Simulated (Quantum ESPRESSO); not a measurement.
# Band structure of AgCl

AgCl in the cubic space group Fm3̄m; a = 5.597 Å. The bands below were taken from a PBE calculation by Quantum ESPRESSO (a plane-wave cutoff of 1007 eV). Dots are the computed points. Zero is the top of the valence band.

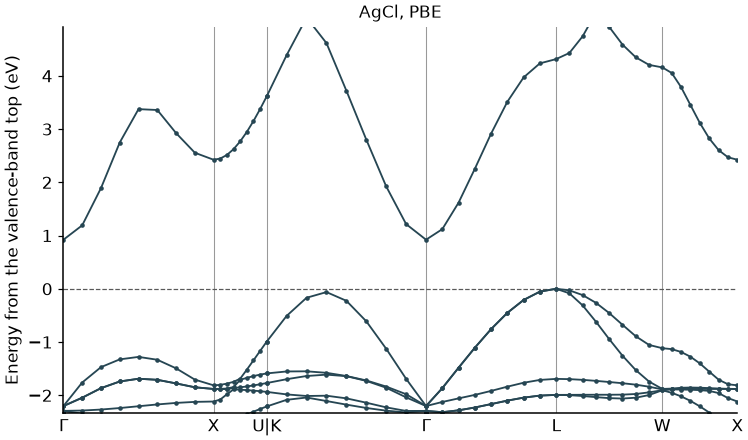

On the lines shown, the highest filled state is at L, the lowest empty one at Γ. The gap between them is 0.92 eV and indirect; the smallest vertical gap is 2.91 eV, between Γ and K (about 12 % of the way from Γ). PBE as a rule gives too small a gap, so the measured one is probably larger. Spin–orbit coupling isn't included.

Measured cost of this study's runs, whether or not they are used above (Quantum ESPRESSO's pw.x, PBE, AgCl, 2 atoms, cutoff 74 Ry), all on 8 MPI ranks of Intel Xeon 6975P-C (Granite Rapids), shared host:

| run | k-mesh | wall time |
| --- | --- | --- |
| SCF | 6×6×6 | 3.3 s |
| bands at fixed density | – | 2.9 s |

Each time is that of one step. Some steps read the files of earlier runs, which need not all be listed here.

[This study's Quantum ESPRESSO runs used version 7.5.]
